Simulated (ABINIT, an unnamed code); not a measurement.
# AlAs (F-43m): third-order response, part 2 of 3

Aim: Raman and infrared lines of AlAs (F-43m).

ABINIT 10.8.3; DFT LDA, scalar-relativistic, plane waves, HGH norm-conserving pseudopotentials.

So far. Step 3 (Self-consistent run for the response): The cell stands at -0.29 GPa: the relaxation ran with a smoothed cutoff and on another k mesh. Step 5 (Zone-centre response): The acoustic modes at Γ come out as far as 1.7 cm⁻¹ from zero, where they should vanish, a small numerical error; the Born charges miss their sum rule by 0.0043 e, which is good. The relaxed cell has a = 5.613 Å (conventional setting).

## Step 6: Modes with the sum rule

anaddb reads the merged derivatives, imposes the acoustic sum rule and charge neutrality, and adds the LO-TO term along chosen directions.

File anaddb.abi:

```
ddb_filepath "gamma_DDB"
output_file "anaddb.abo"
outdata_prefix "anaddb"
asr 1
chneut 1
enunit 2
eivec 1
nph1l 1
qph1l 0.0 0.0 0.0 1.0
dieflag 1
nph2l 3
qph2l 
    1.0 0.0 0.0 0.0
    0.0 0.0 1.0 0.0
    1.0 1.0 1.0 0.0
nlflag 1
ramansr 1
alphon 1
prtmbm 1
```

File mrgddb.in:

```
gamma_DDB
merged
3
dfpt_gammao_DS2_DDB
dfpt_gammao_DS3_DDB
gso_DDB
```

Started as:

```bash
$ mrgddb < mrgddb.in > mrgddb.log
$ OMP_NUM_THREADS=1 anaddb anaddb.abi > anaddb.log
```

anaddb.abo, the main output file:

```text
[banners, grids, parts of the stress and lines that vanish by symmetry left out]
-outvars_anaddb: echo values of input variables ----------------------

 Flags :
[...]
Dielectric Tensor and Effective Charges
[...]
Effective charge tensors after
[...]
1          1       -0.000000001       -0.000000000       -0.000000000
[...]
1          2        0.000000001       -0.000000001       -0.098886141
[...]
1          3       -0.000000001       -0.098886141       -0.000000001
[...]
2          1        0.000000001        0.000000000        0.000000000
[...]
2          2       -0.000000001        0.000000001        0.098886141
[...]
2          3        0.000000001        0.098886141        0.000000001
[...]
Phonon wavevector (reduced coordinates) :  0.00000  0.00000  0.00000
 Phonon energies in Hartree :
[...]
Phonon energies in meV     :
-  0.000000E+00  0.000000E+00  0.000000E+00  4.432567E+01  4.432567E+01
-  4.432567E+01
 Phonon frequencies in cm-1    :
-  0.000000E+00  0.000000E+00  0.000000E+00  3.575106E+02  3.575106E+02
-  3.575106E+02
 Phonon frequencies in Thz     :
-  0.000000E+00  0.000000E+00  0.000000E+00  1.071790E+01  1.071790E+01
-  1.071790E+01
 Phonon energies in Kelvin  :
-  0.000000E+00  0.000000E+00  0.000000E+00  5.143780E+02  5.143780E+02
-  5.143780E+02
[...]
-  1  0.00000000E+00  0.00000000E+00  2.32020408E-03
-     0.00000000E+00  0.00000000E+00  0.00000000E+00
-  2  0.00000000E+00  0.00000000E+00  2.32020410E-03
-     0.00000000E+00  0.00000000E+00  0.00000000E+00
[...]
-  1  0.00000000E+00 -2.32020407E-03  0.00000000E+00
-     0.00000000E+00  0.00000000E+00  0.00000000E+00
-  2  0.00000000E+00 -2.32020410E-03  0.00000000E+00
-     0.00000000E+00  0.00000000E+00  0.00000000E+00
[...]
-  1  2.32020408E-03  0.00000000E+00  0.00000000E+00
-     0.00000000E+00  0.00000000E+00  0.00000000E+00
-  2  2.32020410E-03  0.00000000E+00  0.00000000E+00
-     0.00000000E+00  0.00000000E+00  0.00000000E+00
[...]
-  1  0.00000000E+00  0.00000000E+00 -3.86630690E-03
-     0.00000000E+00  0.00000000E+00  0.00000000E+00
-  2  0.00000000E+00  0.00000000E+00  1.39237447E-03
-     0.00000000E+00  0.00000000E+00  0.00000000E+00
[...]
-  1  0.00000000E+00  3.86630690E-03  0.00000000E+00
-     0.00000000E+00  0.00000000E+00  0.00000000E+00
-  2  0.00000000E+00 -1.39237447E-03  0.00000000E+00
-     0.00000000E+00  0.00000000E+00  0.00000000E+00
[...]
-  1  3.86630690E-03  0.00000000E+00  0.00000000E+00
-     0.00000000E+00  0.00000000E+00  0.00000000E+00
-  2 -1.39237447E-03  0.00000000E+00  0.00000000E+00
-     0.00000000E+00  0.00000000E+00  0.00000000E+00
[...]
-     1         -0.000000    -0.000000    -0.000000     0.000000
-     2         -0.000000     0.000000    -0.000000     0.000000
-     3         -0.000000    -0.000000    -0.000000     0.000000
-     4         -0.000000     0.000000    -2.740004     2.740004
-     5          0.000000     2.740004    -0.000000     2.740004
-     6          2.740004     0.000000    -0.000000     2.740004
[...]
-   1     Real    0.0000E+00  0.0000E+00  0.0000E+00  0.0000E+00  0.0000E+00  0.0000E+00  0.0000E+00
[...]
-   2     Real    0.0000E+00  0.0000E+00  0.0000E+00  0.0000E+00  0.0000E+00  0.0000E+00  0.0000E+00
[...]
-   3     Real    0.0000E+00  0.0000E+00  0.0000E+00  0.0000E+00  0.0000E+00  0.0000E+00  0.0000E+00
[...]
-   4     Real    0.0000E+00  0.0000E+00  1.2678E-04  0.0000E+00  0.0000E+00  0.0000E+00  1.2678E-04
[...]
-   5     Real    0.0000E+00  1.2678E-04  0.0000E+00  0.0000E+00  0.0000E+00  0.0000E+00  1.2678E-04
[...]
-   6     Real    1.2678E-04  0.0000E+00  0.0000E+00  0.0000E+00  0.0000E+00  0.0000E+00  1.2678E-04
[...]
-         0.000000000       0.000000000       0.000000000
-         0.000000000       0.000000000       0.000000000
[...]
Phonon at Gamma, with non-analyticity in the
[...]
Phonon energies in Hartree :
[...]
Phonon energies in meV     :
-  0.000000E+00  0.000000E+00  0.000000E+00  4.432567E+01  4.432567E+01
-  4.883988E+01
 Phonon frequencies in cm-1    :
-  0.000000E+00  0.000000E+00  0.000000E+00  3.575106E+02  3.575106E+02
-  3.939202E+02
 Phonon frequencies in Thz     :
-  0.000000E+00  0.000000E+00  0.000000E+00  1.071790E+01  1.071790E+01
-  1.180943E+01
 Phonon energies in Kelvin  :
-  0.000000E+00  0.000000E+00  0.000000E+00  5.143780E+02  5.143780E+02
-  5.667633E+02
[...]
-  1  0.00000000E+00  0.00000000E+00  2.32020408E-03
[...]
-  2  0.00000000E+00  0.00000000E+00  2.32020410E-03
[...]
Phonon at Gamma, with non-analyticity in the
[...]
Phonon energies in Hartree :
[...]
Phonon energies in meV     :
-  0.000000E+00  0.000000E+00  0.000000E+00  4.432567E+01  4.432567E+01
-  4.883988E+01
 Phonon frequencies in cm-1    :
-  0.000000E+00  0.000000E+00  0.000000E+00  3.575106E+02  3.575106E+02
-  3.939202E+02
 Phonon frequencies in Thz     :
-  0.000000E+00  0.000000E+00  0.000000E+00  1.071790E+01  1.071790E+01
-  1.180943E+01
 Phonon energies in Kelvin  :
-  0.000000E+00  0.000000E+00  0.000000E+00  5.143780E+02  5.143780E+02
-  5.667633E+02
[...]
Phonon at Gamma, with non-analyticity in the
[...]
Phonon energies in Hartree :
[...]
Phonon energies in meV     :
-  0.000000E+00  0.000000E+00  0.000000E+00  4.432567E+01  4.432567E+01
-  4.883988E+01
 Phonon frequencies in cm-1    :
-  0.000000E+00  0.000000E+00  0.000000E+00  3.575106E+02  3.575106E+02
-  3.939202E+02
 Phonon frequencies in Thz     :
-  0.000000E+00  0.000000E+00  0.000000E+00  1.071790E+01  1.071790E+01
-  1.180943E+01
 Phonon energies in Kelvin  :
-  0.000000E+00  0.000000E+00  0.000000E+00  5.143780E+02  5.143780E+02
-  5.667633E+02
[...]
-  1  0.00000000E+00 -2.32020407E-03 -2.13546102E-07
[...]
-  2  0.00000000E+00 -2.32020409E-03 -2.13544511E-07
[...]
-  1  2.32020408E-03  0.00000000E+00  0.00000000E+00
[...]
-  2  2.32020410E-03  0.00000000E+00  0.00000000E+00
[...]
-  1  5.69043686E-04  2.40458702E-03 -2.97363071E-03
[...]
-  2 -2.04929904E-04 -8.65964774E-04  1.07089468E-03
[...]
-  1  3.10511545E-03 -2.04536401E-03 -1.05975144E-03
[...]
-  2 -1.11824633E-03  7.36597666E-04  3.81648660E-04
[...]
-         0.000000000       0.000000000       0.000000000
-         0.000000000       0.000000000       0.000000000
[...]
-         0.000000000       0.006907429      -0.005585600
-         0.006907429      -0.000000000      -0.001321828
-        -0.005585600      -0.001321828       0.000000000
[...]
-        -0.000000000       0.002461690       0.004751164
-         0.002461690       0.000000000      -0.007212854
-         0.004751164      -0.007212854       0.000000000
[...]
Direction                     Dielectric constant
[...]
0.00000   0.00000   1.00000     11.41671988
   1.00000   1.00000   1.00000     11.41671988
-
```

This step gave:

| Quantity | Value |
| --- | --- |
| mean static dielectric constant | 11.42 |
| highest mode moved by the LO-TO term | 393.9 cm⁻¹ |

No LO-TO term; unit eigenvectors of the mass-weighted matrix, from anaddb's displacements. The modes at Γ (shares of kinetic energy by element, %):

```
mode  frequency (cm⁻¹)  symmetry  Al %  As %
   1               0.0  acoustic    26    74
   2               0.0  acoustic    26    74
   3               0.0  acoustic    26    74
   4             357.5        T2    74    26
   5             357.5        T2    74    26
   6             357.5        T2    74    26
```

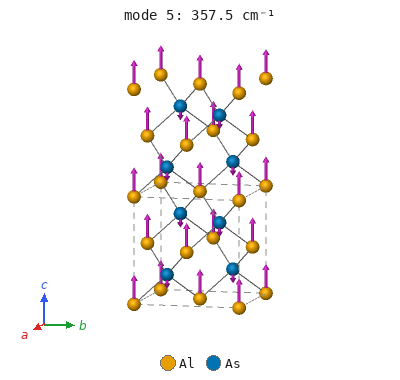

Displacement patterns of mode 5 at Γ; arrows are exaggerated. Bonds to atoms that aren't drawn are left out. 1×1×2 conventional cells are drawn. Some periodic images of atoms are drawn too.

Trace of the oscillator strength, degenerate modes summed. Lines of the infrared spectrum (strongest = 100):

```csv
position (cm⁻¹),lines merged,"IR intensity, relative"
358,3,100
```

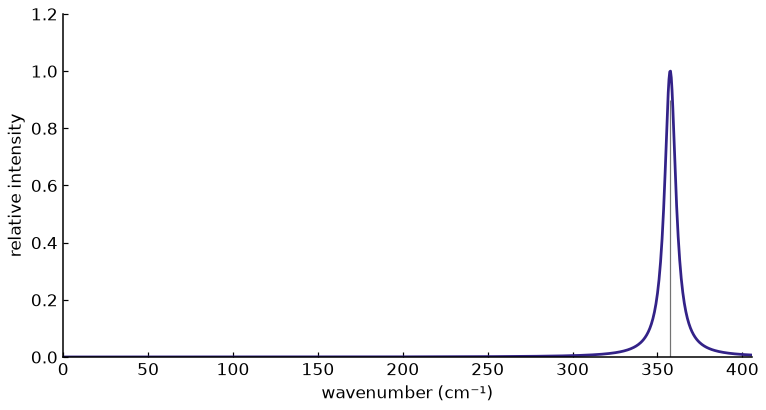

The infrared spectrum, broadened with Lorentzians of width 8 cm⁻¹; bars mark the lines.

From anaddb's Raman susceptibilities, degenerate modes summed; transverse modes, the longitudinal lines of polar modes are not listed. Raman lines, with heights relative to the strongest:

| position (cm⁻¹) | lines merged | Raman activity (Å⁴/amu), powder, relative |
| --- | --- | --- |
| 358 | 3 | 100 |

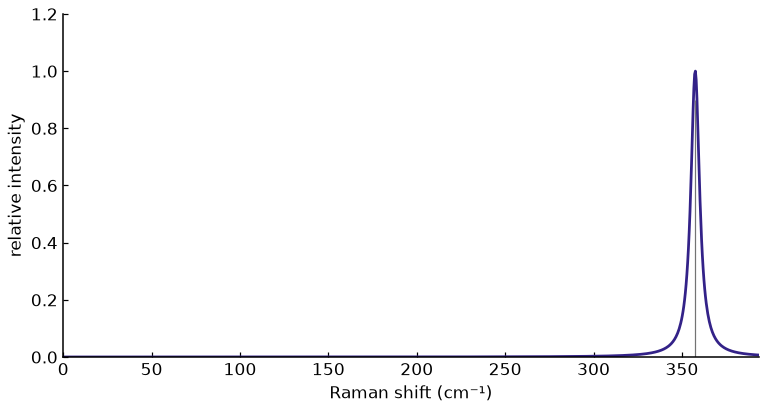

The Raman spectrum, broadened with Lorentzians of width 6 cm⁻¹; bars mark the lines.

Static dielectric tensor (ions relaxed, fixed cell):

```
11.42  0.00  0.00
 0.00 11.42  0.00
 0.00  0.00 11.42
```

Non-linear optical d (pm/V). Tensor:

| field along | xx | yy | zz | yz | xz | xy |
| --- | --- | --- | --- | --- | --- | --- |
| x | 0 | 0 | 0 | 31.94 | 0 | 0 |
| y | 0 | 0 | 0 | 0 | 31.94 | 0 |
| z | 0 | 0 | 0 | 0 | 0 | 31.94 |

The rule moves no optical mode by more than 0.1 cm⁻¹.

## Step 7: Sum rules set otherwise (asr 0)

Without the rule the raw error of the acoustic modes shows.

Changes to anaddb.abi since step 6:

```diff
@@ -3,4 +3,4 @@
 outdata_prefix "anaddb"
-asr 1
-chneut 1
+asr 0
+chneut 0
 enunit 2
```

mrgddb.in is that of step 6.

anaddb.abo, the main output file:

```text
[banners, grids, parts of the stress and lines that vanish by symmetry left out]
-outvars_anaddb: echo values of input variables ----------------------

 Flags :
[...]
Dielectric Tensor and Effective Charges
[...]
Effective charge tensors after
[...]
1          1       -0.000000001       -0.000000000       -0.000000000
[...]
1          2        0.000000001       -0.000000001       -0.098886141
[...]
1          3       -0.000000001       -0.098886141       -0.000000001
[...]
2          1        0.000000001        0.000000000        0.000000000
[...]
2          2       -0.000000001        0.000000001        0.098886141
[...]
2          3        0.000000001        0.098886141        0.000000001
[...]
Phonon wavevector (reduced coordinates) :  0.00000  0.00000  0.00000
 Phonon energies in Hartree :
[...]
Phonon energies in meV     :
-  2.058393E-01  2.058393E-01  2.058393E-01  4.432580E+01  4.432580E+01
-  4.432580E+01
 Phonon frequencies in cm-1    :
-  1.660206E+00  1.660206E+00  1.660206E+00  3.575117E+02  3.575117E+02
-  3.575117E+02
 Phonon frequencies in Thz     :
-  4.977171E-02  4.977172E-02  4.977172E-02  1.071793E+01  1.071793E+01
-  1.071793E+01
 Phonon energies in Kelvin  :
-  2.388666E+00  2.388666E+00  2.388666E+00  5.143795E+02  5.143795E+02
-  5.143795E+02
[...]
-  1  0.00000000E+00  3.00961049E-07  2.32026114E-03
-     0.00000000E+00  0.00000000E+00  0.00000000E+00
-  2  0.00000000E+00  3.00950981E-07  2.32018353E-03
-     0.00000000E+00  0.00000000E+00  0.00000000E+00
[...]
-  1  0.00000000E+00  2.32026114E-03 -3.00963881E-07
-     0.00000000E+00  0.00000000E+00  0.00000000E+00
-  2  0.00000000E+00  2.32018352E-03 -3.00953813E-07
-     0.00000000E+00  0.00000000E+00  0.00000000E+00
[...]
-  1  2.32026116E-03  0.00000000E+00  0.00000000E+00
-     0.00000000E+00  0.00000000E+00  0.00000000E+00
-  2  2.32018354E-03  0.00000000E+00  0.00000000E+00
-     0.00000000E+00  0.00000000E+00  0.00000000E+00
[...]
-  1  0.00000000E+00  0.00000000E+00  3.86627264E-03
-     0.00000000E+00  0.00000000E+00  0.00000000E+00
-  2  0.00000000E+00  0.00000000E+00 -1.39240873E-03
-     0.00000000E+00  0.00000000E+00  0.00000000E+00
[...]
-  1  2.25447077E-07  3.86627264E-03  0.00000000E+00
-     0.00000000E+00  0.00000000E+00  0.00000000E+00
-  2  0.00000000E+00 -1.39240873E-03  0.00000000E+00
-     0.00000000E+00  0.00000000E+00  0.00000000E+00
[...]
-  1  3.86627264E-03 -2.25447077E-07  0.00000000E+00
-     0.00000000E+00  0.00000000E+00  0.00000000E+00
-  2 -1.39240873E-03  0.00000000E+00  0.00000000E+00
-     0.00000000E+00  0.00000000E+00  0.00000000E+00
[...]
-     1         -0.000000    -0.000000    -0.002988     0.002988
-     2         -0.000000    -0.002988     0.000000     0.002988
-     3         -0.002988    -0.000000    -0.000000     0.002988
-     4          0.000000     0.000000     2.738724     2.738724
-     5          0.000000     2.738724    -0.000000     2.738724
-     6          2.738724    -0.000000    -0.000000     2.738724
[...]
-   1     Real    0.0000E+00  0.0000E+00  9.6102E-11  0.0000E+00  0.0000E+00  0.0000E+00  9.6102E-11
[...]
-   2     Real    0.0000E+00  9.6102E-11  0.0000E+00  0.0000E+00  0.0000E+00  0.0000E+00  9.6102E-11
[...]
-   3     Real    9.6102E-11  0.0000E+00  0.0000E+00  0.0000E+00  0.0000E+00  0.0000E+00  9.6102E-11
[...]
-   4     Real    0.0000E+00  0.0000E+00  1.2666E-04  0.0000E+00  0.0000E+00  0.0000E+00  1.2666E-04
[...]
-   5     Real    0.0000E+00  1.2666E-04  0.0000E+00  0.0000E+00  0.0000E+00  0.0000E+00  1.2666E-04
[...]
-   6     Real    1.2666E-04  0.0000E+00  0.0000E+00  0.0000E+00  0.0000E+00  0.0000E+00  1.2666E-04
[...]
-        -0.000000000      -0.000000133      -0.000000000
-        -0.000000133       0.000000000      -0.000000000
[...]
Phonon at Gamma, with non-analyticity in the
[...]
Phonon energies in Hartree :
[...]
Phonon energies in meV     :
-  2.058393E-01  2.058393E-01  2.064763E-01  4.432580E+01  4.432580E+01
-  4.883594E+01
 Phonon frequencies in cm-1    :
-  1.660206E+00  1.660206E+00  1.665343E+00  3.575117E+02  3.575117E+02
-  3.938884E+02
 Phonon frequencies in Thz     :
-  4.977171E-02  4.977172E-02  4.992574E-02  1.071793E+01  1.071793E+01
-  1.180848E+01
 Phonon energies in Kelvin  :
-  2.388666E+00  2.388666E+00  2.396057E+00  5.143795E+02  5.143795E+02
-  5.667175E+02
[...]
-  1  0.00000000E+00  3.00676061E-07  2.32026114E-03
[...]
-  2  0.00000000E+00  3.00666003E-07  2.32018353E-03
[...]
Phonon at Gamma, with non-analyticity in the
[...]
Phonon energies in Hartree :
[...]
Phonon energies in meV     :
-  2.058393E-01  2.058393E-01  2.064762E-01  4.432580E+01  4.432580E+01
-  4.883594E+01
 Phonon frequencies in cm-1    :
-  1.660206E+00  1.660206E+00  1.665343E+00  3.575117E+02  3.575117E+02
-  3.938884E+02
 Phonon frequencies in Thz     :
-  4.977172E-02  4.977172E-02  4.992573E-02  1.071793E+01  1.071793E+01
-  1.180848E+01
 Phonon energies in Kelvin  :
-  2.388666E+00  2.388666E+00  2.396057E+00  5.143795E+02  5.143795E+02
-  5.667175E+02
[...]
Phonon at Gamma, with non-analyticity in the
[...]
Phonon energies in Hartree :
[...]
Phonon energies in meV     :
-  2.058393E-01  2.058393E-01  2.064762E-01  4.432580E+01  4.432580E+01
-  4.883594E+01
 Phonon frequencies in cm-1    :
-  1.660206E+00  1.660206E+00  1.665343E+00  3.575117E+02  3.575117E+02
-  3.938884E+02
 Phonon frequencies in Thz     :
-  4.977172E-02  4.977172E-02  4.992573E-02  1.071793E+01  1.071793E+01
-  1.180848E+01
 Phonon energies in Kelvin  :
-  2.388666E+00  2.388666E+00  2.396057E+00  5.143795E+02  5.143795E+02
-  5.667175E+02
[...]
-  1  1.88056991E-03 -1.13871411E-03 -7.41888717E-04
[...]
-  2  1.88050700E-03 -1.13867601E-03 -7.41863896E-04
[...]
-  1  1.33996206E-03  1.33994134E-03  1.33993444E-03
[...]
-  2  1.33945132E-03  1.33943061E-03  1.33942370E-03
[...]
-  1  5.69095048E-04  2.40452856E-03 -2.97362361E-03
[...]
-  2 -2.04955259E-04 -8.65972699E-04  1.07092796E-03
[...]
-  1  3.10507760E-03 -2.04538957E-03 -1.05968803E-03
[...]
-  2 -1.11827012E-03  7.36631519E-04  3.81638597E-04
[...]
-         0.000001014       0.000000000       0.000001014
-         0.000001014       0.000001014       0.000000000
[...]
-         0.000000000       0.006907473      -0.005585514
-         0.006907473      -0.000000000      -0.001321959
-        -0.005585514      -0.001321959       0.000000000
[...]
-        -0.000000000       0.002461565       0.004751265
-         0.002461565       0.000000000      -0.007212830
-         0.004751265      -0.007212830       0.000000000
[...]
Direction                     Dielectric constant
[...]
0.00000   0.00000   1.00000     11.41480862
   1.00000   1.00000   1.00000     11.41480862
-
```

Read from the output:

| Quantity | Value |
| --- | --- |
| mean static dielectric constant | 11.41 |

Zone-centre frequencies as printed; negative means imaginary. Modes:

```csv
mode,frequency (cm⁻¹)
1,1.66
2,1.66
3,1.66
4,357.5
5,357.5
6,357.5
```

(Part 2 of 3 ends here.)

[Host names and launcher messages were left out of these logs when they were recorded.]

[Logs are printed without paths, hosts, clocks, repeated set-up lines and the standing remarks that a program may print on its own settings, such as how far it seeks lower states.]

[Hosts, paths, dates, database ids (printed as entryN), source tags and the programs' standing remarks are cut or masked in the printed files.]
